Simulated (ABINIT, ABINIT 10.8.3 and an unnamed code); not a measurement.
**CaO (Lime): one GW calculation in two programs**

Wanted: a cross-check of GW on CaO (Lime) between programs and kinds of potentials.

Main program and level: ABINIT 10.8.3 and the unnamed code; PBE and many-body steps on it, plane waves.

## Step 1: The structure

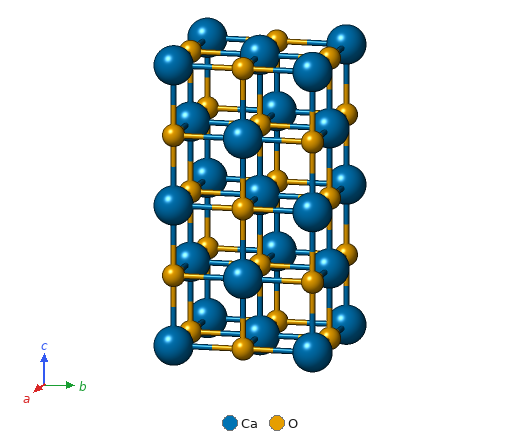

Start, viewed slightly off an axis; calcium blue, oxygen orange. 1×1×2 cells are drawn. This picture shows the conventional cell, with its axes. Some periodic images of atoms are drawn too.

The cell and positions come from the Crystallography Open Database and are kept as given unless a step says otherwise.

## Step 2: Empty states on the mesh, 6×6×6 mesh, 522 bands

This step: ABINIT 10.8.3; DFT, PBE, plane waves, norm-conserving pseudopotentials.

The sums over transitions need many empty states on a uniform mesh; this step solves for them.

The input, run.abi:

```
acell 3*1.0 Angstrom
rprim 
  -0.000000000000 2.406500000000 2.406500000000
  2.406500000000 -0.000000000000 2.406500000000
  2.406500000000 2.406500000000 -0.000000000000
ntypat 2
znucl 20 8
natom 2
typat 1 2
xred 
  0.000000000000 0.000000000000 0.000000000000
  0.500000000000 0.500000000000 0.500000000000
pp_dirpath "pseudos"
pseudos "Ca.upf, O.upf"
ecut 36
ngkpt 6 6 6
nshiftk 1
shiftk 0 0 0
kptopt 1
chksymbreak 0
irdden 1
istwfk *1
nband 522
prtvol 0
optdriver 6
gwr_task "HDIAGO"
paral_kgb 0
occopt 1
indata_prefix "in"
outdata_prefix "out"
tmpdata_prefix "tmp"
```

On the command line:

```console
$ OMP_NUM_THREADS=1 mpirun -n 8 abinit run.abi > log
```

The program printed:

```text
.Version 10.8.3 of ABINIT. v10.8.2 released Aug 2026.

 Symmetries : space group Fm -3 m (#225); Bravais cF (face-center cubic)
[... echo of the input left out ...]
== DATASET  1 ==================================================================
-   mpi_nproc: 8, omp_nthreads: 1 (-1 if OMP is not activated)

--- !DatasetInfo
iteration_state: {dtset: 1, }
dimensions: {natom: 2, nkpt: 16, mband: 522, nsppol: 1, nspinor: 1, nspden: 1, mpw: 1964, }
cutoff_energies: {ecut:  36.0, pawecutdg:  -1.0, }
[...]
Indirect band gap semiconductor
 Fundamental gap:     3.662 (eV)
   VBM:     5.064 (eV) at k: [ 0.0000E+00,  0.0000E+00,  0.0000E+00]
   CBM:     8.727 (eV) at k: [ 5.0000E-01,  5.0000E-01,  0.0000E+00]
 Direct gap:         4.037 (eV) at k: [ 5.0000E-01,  5.0000E-01,  0.0000E+00]

== END DATASET(S) ==============================================================
================================================================================

 -outvars: echo values of variables after computation  --------
           etotal      0.0000000000E+00
            nband         522
             nkpt          16
          spgroup         225
 [... the other variables as echoed above ...]

 Calculation completed.
```

Wall time 14 s (8 MPI ranks of Arm Neoverse V2, shared host); peak memory 2.2 GiB; 1.9 min of CPU time.

This step gave:

```
gap                                                           : 3.662 eV
k of the valence top                                          : 0, 0, 0
k of the conduction bottom                                    : 0.5, 0.5, 0
least direct gap                                              : 4.037 eV
k points computed                                             : 16
lowest point of the top converged band, above the valence top : 375.0805 eV
```

On this mesh the gap is 3.662 eV.

The density comes from a self-consistent run that is not shown.

## Step 3: Screening, 6×6×6 mesh, 214 bands, screening to 283 eV

The RPA dielectric matrix is built and inverted for each q.

This step: RPA screening on PBE, plane waves, norm-conserving pseudopotentials.

Edit run.abi of step 2 so:

```diff
@@ -20,10 +20,11 @@
 chksymbreak 0
-irdden 1
 istwfk *1
-nband 522
-prtvol 0
-optdriver 6
-gwr_task "HDIAGO"
-paral_kgb 0
 occopt 1
+irdwfk 1
+optdriver 3
+nband 214
+ecuteps 10.4
+inclvkb 2
+awtr 1
+symchi 1
 indata_prefix "in"
```

The program printed:

```text
.Version 10.8.3 of ABINIT. v10.8.2 released Aug 2026.

 Symmetries : space group Fm -3 m (#225); Bravais cF (face-center cubic)
[... echo of the input left out ...]
== DATASET  1 ==================================================================
-   mpi_nproc: 8, omp_nthreads: 1 (-1 if OMP is not activated)

--- !DatasetInfo
iteration_state: {dtset: 1, }
dimensions: {natom: 2, nkpt: 16, mband: 214, nsppol: 1, nspinor: 1, nspden: 1, mpw: 1964, }
cutoff_energies: {ecut:  36.0, pawecutdg:  -1.0, }
electrons: {nelect:   1.60000000E+01, charge:   0.00000000E+00, occopt:   1.00000000E+00, tsmear:   1.00000000E-02, }

 SCREENING: Calculation of the susceptibility and dielectric matrices

 Based on a program developped by R.W. Godby, V. Olevano, G. Onida, and L. Reining.
 Incorporated in ABINIT by V. Olevano, G.-M. Rignanese, and M. Torrent.
.Using double precision arithmetic ; gwpc =  8

[... cell and pseudopotentials left out ...]
--------------------------------------------------------------------------------

 ==== K-mesh for the wavefunctions ====
 Number of points in the irreducible wedge :    16
[... list of points left out ...]
 Together with 48 symmetry operations and time-reversal symmetry
 yields   216 points in the full Brillouin Zone.

 ==== Q-mesh for the screening function ====
 Number of points in the irreducible wedge :    16
[... list of points left out ...]
 Together with 48 symmetry operations and time-reversal symmetry
 yields   216 points in the full Brillouin Zone.

 setmesh: FFT mesh size selected  =    27x   27x   27
          total number of points  =        19683

 vcoul_init : cutoff-mode = AUXILIARY_FUNCTION
 q-points for optical limit:   1
     1)      0.000010    0.000020    0.000030

- screening: taking advantage of time-reversal symmetry
- Maximum band index for partially occupied states nbvw = 8
- Remaining bands to be divided among processors   nbcw = 206
- Number of bands treated by each node ~25

 Number of electrons calculated from density =   16.0000; Expected =   16.0000
 average of density, n =  0.085062
 r_s =    1.4106
 omega_plasma =   28.1335 [eV]

 calculating chi0 at frequencies [eV] :
  1    0.000000E+00    0.000000E+00
  2    0.000000E+00    2.813348E+01

--------------------------------------------------------------------------------
  q-point number  1        q = ( 0.000000, 0.000000, 0.000000) [r.l.u.]
--------------------------------------------------------------------------------
[... chi0 elements left out ...]
 For q-point:  0.000010 0.000020 0.000030
  dielectric constant =   3.5653
  dielectric constant without local fields =   3.9236

  Average fulfillment of the sum rule on Im[epsilon] for q-point    1 :     85.49  [%]
[... wings left out ...]
  q-point number  2        q = ( 0.166667, 0.000000, 0.000000) [r.l.u.]
--------------------------------------------------------------------------------
[... chi0 elements left out ...]
  Average fulfillment of the sum rule on Im[epsilon] for q-point    2 :     89.19  [%]

 [... 14 further q-points ...]
```

The job ended after 2 min (8 MPI ranks; peak memory 2.4 GiB).

Numbers from this step:

```
ε∞ with local fields, on this mesh, along the program's q direction : 3.565
the same without local fields                                       : 3.924
plasma frequency                                                    : 28.13 eV
plane waves in the screening matrix                                 : 307
```

Local fields lower ε∞ by 9 %.

## Step 4: ABINIT, norm-conserving, Godby-Needs plasmon pole

The self-energy is evaluated for the states that the input lists, and the levels follow from it, in one-shot runs by the linearised quasiparticle equation.

This step: G0W0 on PBE, plane waves, norm-conserving pseudopotentials.

Edit run.abi of step 3 so:

```diff
@@ -23,8 +23,17 @@
 irdwfk 1
-optdriver 3
+optdriver 4
 nband 214
+gwcalctyp 0
+ecutsigx 36
+symsigma 1
+nkptgw 2
+kptgw 
+  0.0000000000 0.0000000000 0.0000000000
+  0.5000000000 0.5000000000 0.0000000000
+bdgw 
+  6 12
+  7 10
 ecuteps 10.4
-inclvkb 2
-awtr 1
-symchi 1
+irdscr 1
+ppmodel 1
 indata_prefix "in"
```

The program printed:

```text
.Version 10.8.3 of ABINIT. v10.8.2 released Aug 2026.

 Symmetries : space group Fm -3 m (#225); Bravais cF (face-center cubic)
[... echo of the input left out ...]
== DATASET  1 ==================================================================
-   mpi_nproc: 8, omp_nthreads: 1 (-1 if OMP is not activated)

--- !DatasetInfo
iteration_state: {dtset: 1, }
dimensions: {natom: 2, nkpt: 16, mband: 214, nsppol: 1, nspinor: 1, nspden: 1, mpw: 1964, }
cutoff_energies: {ecut:  36.0, pawecutdg:  -1.0, }
electrons: {nelect:   1.60000000E+01, charge:   0.00000000E+00, occopt:   1.00000000E+00, tsmear:   1.00000000E-02, }

 SIGMA: Calculation of the GW corrections

 Based on a program developped by R.W. Godby, V. Olevano, G. Onida, and L. Reining.
 Incorporated in ABINIT by V. Olevano, G.-M. Rignanese, and M. Torrent.
.Using double precision arithmetic ; gwpc =  8

[... cell and pseudopotentials left out ...]
--------------------------------------------------------------------------------

 ==== K-mesh for the wavefunctions ====
 Number of points in the irreducible wedge :    16
[... list of points left out ...]
 Together with 48 symmetry operations and time-reversal symmetry
 yields   216 points in the full Brillouin Zone.

 ==== Q-mesh for screening function ====
 Number of points in the irreducible wedge :    16
[... list of points left out ...]
 Together with 48 symmetry operations and time-reversal symmetry
 yields   216 points in the full Brillouin Zone.

 vcoul_init : cutoff-mode = AUXILIARY_FUNCTION
 q-points for optical limit:   1
     1)      0.000010    0.000020    0.000030
 setmesh: FFT mesh size selected  =    36x   36x   36
          total number of points  =        46656

 Number of electrons calculated from density =   16.0000; Expected =   16.0000
 average of density, n =  0.085062
 r_s =    1.4106
 omega_plasma =   28.1335 [eV]

 === KS Band Gaps ===
  >>>> For spin  1
   Minimum direct gap =   4.0368 [eV], located at k-point      :   0.5000  0.5000  0.0000
   Fundamental gap    =   3.6624 [eV], Top of valence bands at :   0.0000  0.0000  0.0000
                                       Bottom of conduction at :   0.5000  0.5000  0.0000
 SIGMA fundamental parameters:
 PLASMON POLE MODEL  1
 number of plane-waves for SigmaX                 1917
 number of plane-waves for SigmaC and W            307
 number of plane-waves for wavefunctions          1917
 number of bands                                   214
 number of independent spin polarizations            1
 number of spinorial components                      1
 number of k-points in IBZ                          16
 number of q-points in IBZ                          16
 number of symmetry operations                      48
 number of k-points in BZ                          216
 number of q-points in BZ                          216
 number of frequencies for dSigma/dE                 9
 frequency step for dSigma/dE [eV]                0.25
 number of omega for Sigma on real axis              0
 max omega for Sigma on real axis  [eV]           0.00
 zcut for avoiding poles [eV]                     0.10

 EPSILON^-1 parameters (SCR file):
 dimension of the eps^-1 matrix on file            307
 dimension of the eps^-1 matrix used               307
 number of plane-waves for wavefunctions          1917
 number of bands                                   214
 number of q-points in IBZ                          16
 number of frequencies                               2
 number of real frequencies                          1
 number of imag frequencies                          1

 matrix elements of self-energy operator (all in [eV])

 Perturbative Calculation

--- !SelfEnergy_ee
iteration_state: {dtset: 1, }
kpoint     : [   0.000,    0.000,    0.000, ]
spin       : 1
KS_gap     :    4.714
QP_gap     :    6.276
Delta_QP_KS:    1.562
data: !SigmaeeData |
     Band     E0 <VxcDFT>   SigX SigC(E0)      Z dSigC/dE  Sig(E)    E-E0       E
        6   5.064 -19.387 -24.633   3.822   0.779  -0.284 -20.496  -1.109   3.956
        7   5.064 -19.387 -24.633   3.822   0.779  -0.284 -20.496  -1.109   3.956
        8   5.064 -19.387 -24.633   3.822   0.779  -0.284 -20.496  -1.109   3.956
        9   9.779 -10.893  -6.430  -3.925   0.844  -0.186 -10.440   0.453  10.232
       10  11.292 -13.900  -7.002  -4.844   0.841  -0.189 -12.172   1.728  13.020
       11  11.292 -13.900  -7.002  -4.844   0.841  -0.189 -12.172   1.728  13.020
       12  11.292 -13.900  -7.002  -4.844   0.841  -0.189 -12.172   1.728  13.020

--- !SelfEnergy_ee
iteration_state: {dtset: 1, }
kpoint     : [   0.500,    0.500,    0.000, ]
spin       : 1
KS_gap     :    4.037
QP_gap     :    6.346
Delta_QP_KS:    2.309
data: !SigmaeeData |
     Band     E0 <VxcDFT>   SigX SigC(E0)      Z dSigC/dE  Sig(E)    E-E0       E
        7   4.690 -18.916 -24.314   3.839   0.777  -0.287 -20.127  -1.211   3.479
        8   4.690 -18.916 -24.314   3.839   0.777  -0.287 -20.127  -1.211   3.479
        9   8.727 -11.430  -5.899  -4.239   0.850  -0.177 -10.332   1.097   9.824
       10  13.087 -16.112  -8.832  -4.977   0.832  -0.202 -14.195   1.917  15.004

== END DATASET(S) ==============================================================
================================================================================

 -outvars: echo values of variables after computation  --------
           etotal      0.0000000000E+00
            nband         214
             nkpt          16
          spgroup         225
 [... the other variables as echoed above ...]

 Calculation completed.
```

The job ended after 25 s (8 MPI ranks; peak memory 2.6 GiB; 3.3 min of CPU time).

This step gave:

```yaml
g0w0_gap_on_the_points_computed: 5.868 eV
starting_gap_on_the_mesh: 3.662 eV
k_of_the_valence_top: 0, 0, 0
k_of_the_conduction_bottom: 0.5, 0.5, 0
z_at_the_valence_top: 0.779
z_at_the_conduction_bottom: 0.85
least_direct_g0w0_gap_on_the_computed_points: 6.276 eV
```

The gap on the mesh goes from 3.66 eV to 5.87 eV, a correction of +2.21 eV.

(Continued in part 2 of 2.)

[Paths, hosts, dates, memory and timing lines, banners, echoed tables and standing remarks are left out of the program output.]

[Logs are printed without paths, hosts, clocks, repeated set-up lines and the standing remarks that a program may print on its own settings, such as how far it seeks lower states.]

[Runs of the session that timed out or met a known fault of the program may be left out.]

[Hosts, paths, dates, database ids (printed as entryN), source tags and the programs' standing remarks are cut or masked in the printed files.]

[G0W0 gaps are taken among the corrected bands and points alone; a level outside them can change the order at an edge.]

[Where the unnamed code stands beside ABINIT at settings called matched, ABINIT's density can come from a denser mesh and the files from another edition; pairs whose starting gaps differed by over 0.03 eV were left out, so agreement reads better than it is.]
